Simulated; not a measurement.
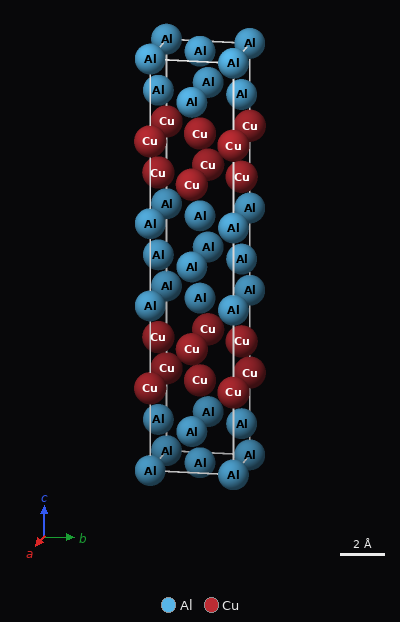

Figure 1. The starting structure (spheres-only view of the cell 4 times as large as that of the calculation, set on its symmetry axes, seen slightly off an axis).

Geometry relaxation of Al3Cu2 (part 1 of 2)

The run: geometry relaxation of Al3Cu2 (Fmmm, 5 atoms in the cell). Method and program: DFT PBE, scalar-relativistic, plane waves, PAW, no spin polarisation.

The structure was made by a generator, so it may or may not be a known phase.

**The input**
```yaml
crystal:
  lattice:
    - [0.0, 1.96214602, 9.81073008]
    - [1.88084505, 0.0, 9.81073008]
    - [1.88084505, 1.96214602, 0.0]
  atoms:
    - { symbol: Al, position: [0.4, 0.4, 0.6] }
    - { symbol: Al, position: [0.0, 0.0, 0.0] }
    - { symbol: Al, position: [0.6, 0.6, 0.4] }
    - { symbol: Cu, position: [0.8, 0.8, 0.2] }
    - { symbol: Cu, position: [0.2, 0.2, 0.8] }
basis:
  ecutwfc: 420
kpoints:
  mp_grid: { grid: [6, 6, 6] }
hamiltonian:
  xc: pbe
scf:
  occupations: { method: gaussian, width: 0.1 }
  lower_state_search: "off"
output:
  forces: true
  stress: true
  eigenvalues: true
relax:
  adjacent_minimum: "off"
  f_tol: 0.04
  max_steps: 70
  cell: { stress_tol: 0.4 }
```

Hardware: 1 thread of Intel Xeon @ 2.50GHz (Skylake/Cascade Lake), 128 GiB of memory available, shared host.

Command:
```bash
dft run input.yaml --threads 1 --pin off --max-ram 2560MiB --backend cpu --events-out ev --progress --plain --runs-dir out
```

**Log**
```
basis.fft_grid_basis auto: the FFT boxes are laid along the combinations [[1, -1, 0], [0, 1, 0], [0, 0, 1]] of the cell's own vectors, 2.718, 9.989 and 2.718 Å long. The dense box has 20×72×20 points. Along the cell's own vectors, as sized, it would have 72×72×20, 3.60 times as many. basis.fft_grid_basis: typed keeps the cell's own vectors: state it where this run's energies or levels are differenced outside the engine with another run's, or held beside a run that keeps those vectors.
Engine: dft, x86_64-unknown-linux-gnu
Pseudopotentials: kind: paw
Pseudopotential: Al, paw, valence charge 3, recommended cutoff 420 eV (normal), Al.paw
Pseudopotential: Cu, paw, valence charge 19, recommended cutoff 420 eV (normal), Cu.paw
Functional definition: PBE
  parameter kappa = 0.804
  parameter beta = 0.06672455060314922
  exchange = pbe_x(kappa = kappa, mu = beta*pi^2/3)
  correlation = pbe_c(beta = beta)
Crystal: 5 atoms, lattice volume = 72.413 Å³
Basis set: ecut = 420 eV, 1417 PW (Γ), FFT grids on a1−a2, a2, a3, exchange–correlation on 40×144×40 points (8 copies of the dense FFT grid, shifted against one another)
Bands: 29, of which v1, the nominal top of the filled ones, is band 24 counted from 1 (23 counted from 0)
Symmetry: 8 space group operations
Space group: Fmmm (ITA 69), of the structure as read, at distance tolerance 4.2e-5 Å
k-points: 46 of 216
Non-local potential: Al, projectors of the file, l = 0: 2, l = 1: 2, l = 2: 1
Non-local potential: Cu, projectors of the file, l = 0: 3, l = 1: 2, l = 2: 3, l = 3: 1
PAW form: soft (Blöchl's): semilocal exchange-correlation on the pseudo side does not see the compensation charge
PAW one-centre angular grid: Al, 110 points (default); XC on 64 Gauss nodes
PAW one-centre angular grid: Cu, 590 points (default); XC on 64 Gauss nodes
Initial density: superposition of atomic densities (neutral atoms: chi_scale 0, normalization atom), corrected by the library's trained network
Initial wavefunctions: pseudopotential atomic-orbital guess
Functional: x = pbe(κ = 0.804, μ = 0.2195149727645171), c = pbe(β = 0.06672455060314922)
SCF iter   1: F=—  HF=-14862.842983 eV  |F-HF|=—  |Δ(HF+E_count)|=         —  Δρ=3.06e-3  dr2=4.58e-2  ethr=1.77e-3  ⟨swp⟩=6.3  Hψ=6028  notcnv=0
preconditioner: auto → Kerker (q_TF=auto, 2.539 Å⁻¹)  [metal: Δε(μ)=0.050 eV  Ē_g=6.846 eV  σ=0.100 eV  W_gap=0.27  n_scr=22 (ndim 8)  ℏωp=24.3 eV  f_vac=0.000  D(μ)=3.02/eV (n_scr^D=24)]
SCF iter   2: F=—  HF=-14862.841091 eV  |F-HF|=—  |Δ(HF+E_count)|=   1.89e-3  Δρ=1.59e-3  dr2=1.65e-2  ethr=9.74e-5  ⟨swp⟩=1.0  Hψ=1702  notcnv=0
SCF iter   3: F=—  HF=-14862.840047 eV  |F-HF|=—  |Δ(HF+E_count)|=   1.04e-3  Δρ=1.92e-3  dr2=4.47e-3  ethr=3.51e-5  ⟨swp⟩=2.0  Hψ=1642  notcnv=0
SCF iter   4: F=—  HF=-14862.839531 eV  |F-HF|=—  |Δ(HF+E_count)|=   5.16e-4  Δρ=1.95e-4  dr2=2.23e-4  ethr=9.51e-6  ⟨swp⟩=2.1  Hψ=1829  notcnv=0
SCF iter   5: F=—  HF=-14862.839508 eV  |F-HF|=—  |Δ(HF+E_count)|=   2.40e-5  Δρ=1.23e-4  dr2=1.89e-5  ethr=4.75e-7  ⟨swp⟩=1.6  Hψ=1327  notcnv=0
SCF iter   6: F=—  HF=-14862.839539 eV  |F-HF|=—  |Δ(HF+E_count)|=   3.19e-5  Δρ=2.21e-5  dr2=3.76e-7  ethr=4.03e-8  ⟨swp⟩=1.2  Hψ=1340  notcnv=0
SCF iter   7: F=—  HF=-14862.839539 eV  |F-HF|=—  |Δ(HF+E_count)|=   4.59e-8  Δρ=7.63e-6  dr2=1.28e-7  ethr=2.13e-10  ⟨swp⟩=7.0  Hψ=5537  notcnv=0
SCF iter   8: F=-14862.839539 eV  HF=-14862.839539 eV  |F-HF|=2.46e-8  |Δ(HF+E_count)|=   9.96e-9  Δρ=2.79e-6  dr2=2.32e-8  ethr=2.13e-10  ⟨swp⟩=3.0  Hψ=3643  notcnv=0
SCF 1 converged in 8 iterations: F = -14862.839539 eV  dr2 = 2.32e-8
  greatest PAW one-centre occupation: 1.000 electrons in one spin orbital (limit 2), on the Cu atom at site 4 (counted from 0), in its partial waves of l = 0
relax step   1: F+E_penalty+E_count = -14862.83953939 eV  Δ(F+E_penalty+E_count) = +0.000e0 eV  max|allowed force component| = 1.286e0 eV/Å  Δτ_max = 0.0000 Å  P = -0.158 GPa  Ω = 72.413 Å³  (8 SCF iters, dr2 threshold 1.00e-7 eV, accepted)
Crystal: 5 atoms, lattice volume = 72.239 Å³
Basis set: ecut = 420 eV, 1441 PW (Γ), FFT grids on a1−a2, a2, a3, exchange–correlation on 40×144×40 points (8 copies of the dense FFT grid, shifted against one another)
Initial density: handed on by an earlier stage of this run
Initial wavefunctions: those handed on with the density
iter 1 solved again at ethr=9.96e-4 eV; its pass at ethr=3.10e-3 eV (dr2=4.68e-1 eV) is discarded
SCF iter   1: F=—  HF=-14863.278548 eV  |F-HF|=—  |Δ(HF+E_count)|=         —  Δρ=1.35e-2  dr2=4.67e-1  ethr=9.96e-4  ⟨swp⟩=1.0  Hψ=6993  notcnv=0
preconditioner: auto → Kerker (q_TF=auto, 2.540 Å⁻¹)  [metal: Δε(μ)=0.019 eV  Ē_g=7.077 eV  σ=0.100 eV  W_gap=0.10  n_scr=22 (ndim 8)  ℏωp=24.3 eV  f_vac=0.000  D(μ)=2.05/eV (n_scr^D=6)]
SCF iter   2: F=—  HF=-14863.231404 eV  |F-HF|=—  |Δ(HF+E_count)|=   4.71e-2  Δρ=7.20e-3  dr2=2.68e-1  ethr=9.94e-4  ⟨swp⟩=1.9  Hψ=1441  notcnv=0
SCF iter   3: F=—  HF=-14863.203572 eV  |F-HF|=—  |Δ(HF+E_count)|=   2.78e-2  Δρ=6.48e-3  dr2=3.82e-2  ethr=5.70e-4  ⟨swp⟩=2.2  Hψ=1634  notcnv=0
SCF iter   4: F=—  HF=-14863.194728 eV  |F-HF|=—  |Δ(HF+E_count)|=   8.84e-3  Δρ=2.41e-3  dr2=1.29e-2  ethr=8.13e-5  ⟨swp⟩=2.0  Hψ=2369  notcnv=0  defer=12
SCF iter   5: F=—  HF=-14863.193287 eV  |F-HF|=—  |Δ(HF+E_count)|=   1.44e-3  Δρ=2.79e-4  dr2=2.93e-4  ethr=2.75e-5  ⟨swp⟩=1.4  Hψ=1316  notcnv=0  defer=12
SCF iter   6: F=—  HF=-14863.193315 eV  |F-HF|=—  |Δ(HF+E_count)|=   2.78e-5  Δρ=8.69e-5  dr2=1.26e-5  ethr=6.24e-7  ⟨swp⟩=2.2  Hψ=1762  notcnv=0  defer=12
SCF iter   7: F=—  HF=-14863.193312 eV  |F-HF|=—  |Δ(HF+E_count)|=   2.96e-6  Δρ=3.10e-5  dr2=1.07e-6  ethr=2.69e-8  ⟨swp⟩=2.0  Hψ=1854  notcnv=0  defer=12
SCF iter   8: F=-14863.193312 eV  HF=-14863.193312 eV  |F-HF|=3.24e-8  |Δ(HF+E_count)|=   5.12e-8  Δρ=1.01e-5  dr2=7.09e-8  ethr=1.06e-9  ⟨swp⟩=7.4  Hψ=6062  notcnv=0
SCF 2 converged in 8 iterations: F = -14863.193312 eV  dr2 = 7.09e-8
relax step   2: F+E_penalty+E_count = -14863.19331214 eV  Δ(F+E_penalty+E_count) = -3.538e-1 eV  max|allowed force component| = 3.337e-1 eV/Å  Δτ_max = 0.1954 Å  P = -0.913 GPa  Ω = 72.239 Å³  energy of the carried Pulay correction = +8.451e-5 eV  (8 SCF iters, dr2 threshold 5.00e-7 eV, accepted)
Crystal: 5 atoms, lattice volume = 70.949 Å³
Basis set: ecut = 420 eV, 1423 PW (Γ), FFT grids on a1−a2, a2, a3, exchange–correlation on 40×144×40 points (8 copies of the dense FFT grid, shifted against one another)
iter 1 solved again at ethr=1.59e-4 eV; its pass at ethr=3.10e-3 eV (dr2=7.49e-2 eV) is discarded
SCF iter   1: F=—  HF=-14863.274461 eV  |F-HF|=—  |Δ(HF+E_count)|=         —  Δρ=1.06e-2  dr2=7.57e-2  ethr=1.59e-4  ⟨swp⟩=2.0  Hψ=7309  notcnv=0
preconditioner: auto → Kerker (q_TF=auto, 2.547 Å⁻¹)  [metal: Δε(μ)=0.051 eV  Ē_g=7.136 eV  σ=0.100 eV  W_gap=0.27  n_scr=22 (ndim 8)  ℏωp=24.5 eV  f_vac=0.000  D(μ)=2.74/eV (n_scr^D=22)]
SCF iter   2: F=—  HF=-14863.262145 eV  |F-HF|=—  |Δ(HF+E_count)|=   1.23e-2  Δρ=3.09e-3  dr2=1.33e-2  ethr=1.59e-4  ⟨swp⟩=2.0  Hψ=1992  notcnv=0
SCF iter   3: F=—  HF=-14863.258659 eV  |F-HF|=—  |Δ(HF+E_count)|=   3.49e-3  Δρ=2.33e-3  dr2=5.01e-3  ethr=2.84e-5  ⟨swp⟩=2.1  Hψ=1929  notcnv=0
SCF iter   4: F=—  HF=-14863.257623 eV  |F-HF|=—  |Δ(HF+E_count)|=   1.04e-3  Δρ=5.31e-4  dr2=2.98e-4  ethr=1.07e-5  ⟨swp⟩=2.0  Hψ=1870  notcnv=0
SCF iter   5: F=—  HF=-14863.257644 eV  |F-HF|=—  |Δ(HF+E_count)|=   2.17e-5  Δρ=1.18e-4  dr2=2.42e-5  ethr=6.34e-7  ⟨swp⟩=2.0  Hψ=1773  notcnv=0
SCF iter   6: F=—  HF=-14863.257646 eV  |F-HF|=—  |Δ(HF+E_count)|=   1.65e-6  Δρ=2.97e-5  dr2=2.53e-6  ethr=5.14e-8  ⟨swp⟩=2.3  Hψ=2175  notcnv=0
SCF iter   7: F=-14863.257646 eV  HF=-14863.257646 eV  |F-HF|=6.42e-8  |Δ(HF+E_count)|=   3.09e-7  Δρ=6.58e-6  dr2=8.58e-8  ethr=1.06e-9  ⟨swp⟩=6.9  Hψ=6395  notcnv=0
SCF 3 converged in 7 iterations: F = -14863.257646 eV  dr2 = 8.58e-8
relax step   3: F+E_penalty+E_count = -14863.25764550 eV  Δ(F+E_penalty+E_count) = -6.433e-2 eV  max|allowed force component| = 6.628e-2 eV/Å  Δτ_max = 0.0820 Å  P = +1.324 GPa  Ω = 70.949 Å³  energy of the carried Pulay correction = +7.172e-4 eV  (7 SCF iters, dr2 threshold 5.00e-7 eV, accepted)
Crystal: 5 atoms, lattice volume = 70.609 Å³
Basis set: ecut = 420 eV, 1369 PW (Γ), FFT grids on a1−a2, a2, a3, exchange–correlation on 40×144×40 points (8 copies of the dense FFT grid, shifted against one another)
iter 1 solved again at ethr=7.53e-5 eV; its pass at ethr=3.10e-3 eV (dr2=3.54e-2 eV) is discarded
SCF iter   1: F=—  HF=-14863.277420 eV  |F-HF|=—  |Δ(HF+E_count)|=         —  Δρ=4.45e-3  dr2=3.54e-2  ethr=7.53e-5  ⟨swp⟩=2.1  Hψ=8854  notcnv=0
preconditioner: auto → Kerker (q_TF=auto, 2.549 Å⁻¹)  [metal: Δε(μ)=0.027 eV  Ē_g=7.334 eV  σ=0.100 eV  W_gap=0.15  n_scr=22 (ndim 8)  ℏωp=24.6 eV  f_vac=0.000  D(μ)=2.10/eV (n_scr^D=14)]
SCF iter   2: F=—  HF=-14863.273397 eV  |F-HF|=—  |Δ(HF+E_count)|=   4.02e-3  Δρ=2.61e-3  dr2=1.94e-2  ethr=7.53e-5  ⟨swp⟩=1.1  Hψ=1340  notcnv=0
SCF iter   3: F=—  HF=-14863.271019 eV  |F-HF|=—  |Δ(HF+E_count)|=   2.38e-3  Δρ=1.65e-3  dr2=1.67e-3  ethr=4.12e-5  ⟨swp⟩=2.4  Hψ=2158  notcnv=0
SCF iter   4: F=—  HF=-14863.270485 eV  |F-HF|=—  |Δ(HF+E_count)|=   5.34e-4  Δρ=6.74e-4  dr2=8.98e-4  ethr=3.56e-6  ⟨swp⟩=2.8  Hψ=2748  notcnv=0
SCF iter   5: F=—  HF=-14863.270377 eV  |F-HF|=—  |Δ(HF+E_count)|=   1.08e-4  Δρ=1.46e-4  dr2=8.41e-5  ethr=1.91e-6  ⟨swp⟩=1.2  Hψ=1351  notcnv=0
SCF iter   6: F=—  HF=-14863.270386 eV  |F-HF|=—  |Δ(HF+E_count)|=   9.11e-6  Δρ=6.60e-5  dr2=5.00e-6  ethr=1.79e-7  ⟨swp⟩=1.7  Hψ=1448  notcnv=0
SCF iter   7: F=-14863.270386 eV  HF=-14863.270386 eV  |F-HF|=2.92e-7  |Δ(HF+E_count)|=   2.37e-7  Δρ=1.66e-5  dr2=4.32e-7  ethr=1.06e-9  ⟨swp⟩=6.4  Hψ=8294  notcnv=0
SCF 4 converged in 7 iterations: F = -14863.270386 eV  dr2 = 4.32e-7
relax step   4: F+E_penalty+E_count = -14863.27038615 eV  Δ(F+E_penalty+E_count) = -1.274e-2 eV  max|allowed force component| = 1.629e-1 eV/Å  Δτ_max = 0.0597 Å  P = +2.375 GPa  Ω = 70.609 Å³  energy of the carried Pulay correction = +8.860e-4 eV  (7 SCF iters, dr2 threshold 5.00e-7 eV, accepted)
Crystal: 5 atoms, lattice volume = 71.774 Å³
Basis set: ecut = 420 eV, 1419 PW (Γ), FFT grids on a1−a2, a2, a3, exchange–correlation on 40×144×40 points (8 copies of the dense FFT grid, shifted against one another)
iter 1 solved again at ethr=4.94e-5 eV; its pass at ethr=3.10e-3 eV (dr2=2.32e-2 eV) is discarded
SCF iter   1: F=—  HF=-14863.303982 eV  |F-HF|=—  |Δ(HF+E_count)|=         —  Δρ=6.30e-3  dr2=2.32e-2  ethr=4.94e-5  ⟨swp⟩=1.5  Hψ=8412  notcnv=0
preconditioner: auto → Resta (q_TF=auto, 2.542 Å⁻¹)  ε∞=12.4  [insulator: Δε(μ)=0.145 eV  Ē_g=7.226 eV  σ=0.100 eV  W_gap=0.68  n_scr=22 (ndim 8)  ℏωp=24.4 eV  f_vac=0.000  D(μ)=1.62/eV (n_scr^D=4)  ε∞_Penn≈12.4]
SCF iter   2: F=—  HF=-14863.300088 eV  |F-HF|=—  |Δ(HF+E_count)|=   3.89e-3  Δρ=1.30e-3  dr2=1.91e-3  ethr=4.94e-5  ⟨swp⟩=2.2  Hψ=1960  notcnv=0
SCF iter   3: F=—  HF=-14863.299403 eV  |F-HF|=—  |Δ(HF+E_count)|=   6.85e-4  Δρ=9.98e-4  dr2=9.19e-4  ethr=4.06e-6  ⟨swp⟩=2.0  Hψ=2184  notcnv=0
SCF iter   4: F=—  HF=-14863.299249 eV  |F-HF|=—  |Δ(HF+E_count)|=   1.54e-4  Δρ=2.70e-4  dr2=3.60e-5  ethr=1.95e-6  ⟨swp⟩=2.0  Hψ=1908  notcnv=0
SCF iter   5: F=—  HF=-14863.299287 eV  |F-HF|=—  |Δ(HF+E_count)|=   3.79e-5  Δρ=3.06e-5  dr2=9.23e-7  ethr=7.66e-8  ⟨swp⟩=2.1  Hψ=2090  notcnv=0
SCF iter   6: F=-14863.299287 eV  HF=-14863.299287 eV  |F-HF|=1.39e-8  |Δ(HF+E_count)|=   2.82e-8  Δρ=7.48e-6  dr2=2.97e-8  ethr=1.06e-9  ⟨swp⟩=7.3  Hψ=7333  notcnv=0
SCF 5 converged in 6 iterations: F = -14863.299287 eV  dr2 = 2.97e-8
relax step   5: F+E_penalty+E_count = -14863.29928700 eV  Δ(F+E_penalty+E_count) = -2.890e-2 eV  max|allowed force component| = 4.081e-2 eV/Å  Δτ_max = 0.0368 Å  P = +0.262 GPa  Ω = 71.774 Å³  energy of the carried Pulay correction = +3.114e-4 eV  (6 SCF iters, dr2 threshold 5.00e-7 eV, accepted)
Crystal: 5 atoms, lattice volume = 71.943 Å³
iter 1 solved again at ethr=7.68e-6 eV; its pass at ethr=3.10e-3 eV (dr2=3.61e-3 eV) is discarded
SCF iter   1: F=—  HF=-14863.301429 eV  |F-HF|=—  |Δ(HF+E_count)|=         —  Δρ=1.99e-3  dr2=3.68e-3  ethr=7.68e-6  ⟨swp⟩=2.2  Hψ=8115  notcnv=0
preconditioner: auto → Kerker (q_TF=auto, 2.541 Å⁻¹)  [metal: Δε(μ)=0.086 eV  Ē_g=7.191 eV  σ=0.100 eV  W_gap=0.45  n_scr=22 (ndim 8)  ℏωp=24.4 eV  f_vac=0.000  D(μ)=1.60/eV (n_scr^D=4)]
SCF iter   2: F=—  HF=-14863.300972 eV  |F-HF|=—  |Δ(HF+E_count)|=   4.58e-4  Δρ=8.41e-4  dr2=1.02e-3  ethr=7.68e-6  ⟨swp⟩=1.2  Hψ=1385  notcnv=0
SCF iter   3: F=—  HF=-14863.300823 eV  |F-HF|=—  |Δ(HF+E_count)|=   1.48e-4  Δρ=3.61e-4  dr2=3.53e-4  ethr=2.18e-6  ⟨swp⟩=2.3  Hψ=2290  notcnv=0
SCF iter   4: F=—  HF=-14863.300825 eV  |F-HF|=—  |Δ(HF+E_count)|=   1.05e-6  Δρ=1.19e-4  dr2=5.16e-5  ethr=7.50e-7  ⟨swp⟩=1.2  Hψ=1399  notcnv=0
SCF iter   5: F=—  HF=-14863.300819 eV  |F-HF|=—  |Δ(HF+E_count)|=   5.73e-6  Δρ=2.44e-5  dr2=7.65e-7  ethr=1.10e-7  ⟨swp⟩=1.8  Hψ=1523  notcnv=0
SCF iter   6: F=-14863.300819 eV  HF=-14863.300819 eV  |F-HF|=2.25e-7  |Δ(HF+E_count)|=   4.11e-7  Δρ=9.18e-6  dr2=2.36e-7  ethr=1.06e-9  ⟨swp⟩=7.2  Hψ=6923  notcnv=0
SCF 6 converged in 6 iterations: F = -14863.300819 eV  dr2 = 2.36e-7
relax step   6: F+E_penalty+E_count = -14863.30081899 eV  Δ(F+E_penalty+E_count) = -1.532e-3 eV  max|allowed force component| = 3.370e-2 eV/Å  Δτ_max = 0.0109 Å  P = +0.032 GPa  Ω = 71.943 Å³  energy of the carried Pulay correction = +2.288e-4 eV  (6 SCF iters, dr2 threshold 5.00e-7 eV, accepted)
Basis set: ecut = 420 eV, 1419 PW (Γ), FFT grids on a1−a2, a2, a3, exchange–correlation on 40×128×40 points (8 copies of the dense FFT grid, shifted against one another)
Initial wavefunctions: pseudopotential atomic-orbital guess (no wavefunctions were taken with the density)
iter 1 solved again at ethr=2.66e-7 eV; its pass at ethr=3.10e-3 eV (dr2=1.25e-4 eV) is discarded
```

The PBE cell relaxation behind this (5 atoms in its input) needed 59 s of wall time on one thread of Intel Xeon Platinum 8259CL (Skylake/Cascade Lake). The machine was shared, and the program was a development build.
